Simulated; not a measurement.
# H_P in CdP₂: formation energy and charge states

H on a P site (H_P) in CdP₂ (Pna2₁), in a supercell of 72 atoms. The total energies were computed with PBEsol. Formation energies are given with chemical potentials of the pure elements. For P that is the P-rich limit. Other conditions shift all charge states alike, by an amount that depends on the compounds of H too. The solid line is the lowest formation energy, dotted lines continue each charge state, and the slope is the charge.

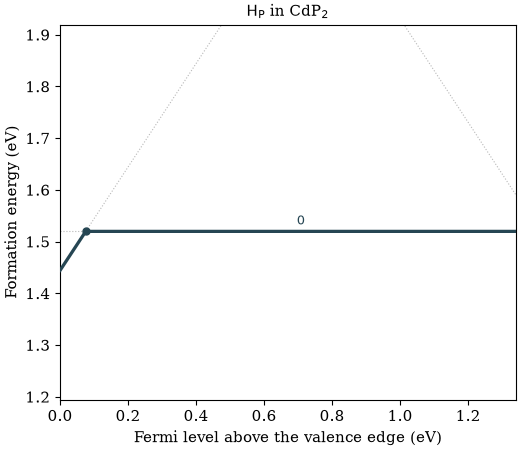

As the Fermi level rises through the gap, the lowest state goes +1 → 0. The transition level is ε(+1/0) = 0.08 eV, counted from the valence edge. ε(+1/0) lies so close to a band edge that a cell of 72 atoms can't tell it from a shallow level. ε(0/−1) lies less than 0.2 eV outside the gap, too little to rule it out inside.

| charge state | formation energy at the valence edge (eV) | at the conduction edge (eV) |
| --- | --- | --- |
| +1 | 1.44 | 2.78 |
| 0 | 1.52 | 1.52 |
| −1 | 2.93 | 1.59 |

Charge states from +1 to −1 were run. The corrections for finite cell size reach 0.24 eV. The gap of 1.34 eV is that of PBEsol, which is as a rule too small; with a hybrid functional levels can move by several tenths of an eV too. H is taken from the pure element. If one of its compounds is more stable under these conditions, the defect costs more, by the same amount in every charge state. Whether CdP₂ takes this structure at room conditions isn't tested here.

Wall times in the study that this comes from, which may hold more runs than are used here, all on 4 threads of Arm Neoverse V2, shared host:

| run | level | formula | atoms | charge | k-mesh | cutoff | runs | wall time |
| --- | --- | --- | --- | --- | --- | --- | --- | --- |
| relaxation of atoms | PBEsol, spin-polarised | Cd24P47H | 72 | -1 | 1×1×1 | 420 eV | 1 | 12 min |
| relaxation of atoms | PBEsol | Cd24P47H | 72 | 0 | 1×1×1 | 420 eV | 1 | 4.9 min |
| relaxation of atoms | PBEsol, spin-polarised | Cd24P47H | 72 | +1 | 1×1×1 | 420 eV | 1 | 14 min |
| relaxation of atoms | PBEsol | CdP2 | 24 | 0 | 1×1×3 | 420 eV | 1 | 23 s |
| SCF and bands | PBEsol | CdP2 | 12 | 0 | 3×5×6 | 420 eV | 2 | 4 to 5.1 min each |
| SCF and fields at the nuclei, from a saved state | PBEsol, spin-polarised | Cd24P47H | 72 | -1 | 2×2×2 | 420 eV | 1 | 8.1 min |
| SCF, from a saved state | PBEsol | Cd24P47H | 72 | 0 | 2×2×2 | 420 eV | 3 | 3.1 to 3.8 min each |
| SCF and fields at the nuclei, from a saved state | PBEsol, spin-polarised | Cd24P47H | 72 | +1 | 2×2×2 | 420 eV | 1 | 7.4 min |
| SCF | PBEsol | CdP2 | 24 | 0 | 2×2×6 | 420 eV | 1 | 42 s |
| place-levels (post-processing) | PBEsol | Cd24P47H | 72 | 0 | – | – | 1 | 0.31 s |

Each time is that of one step. Some steps read the files of earlier runs, which need not all be listed here.
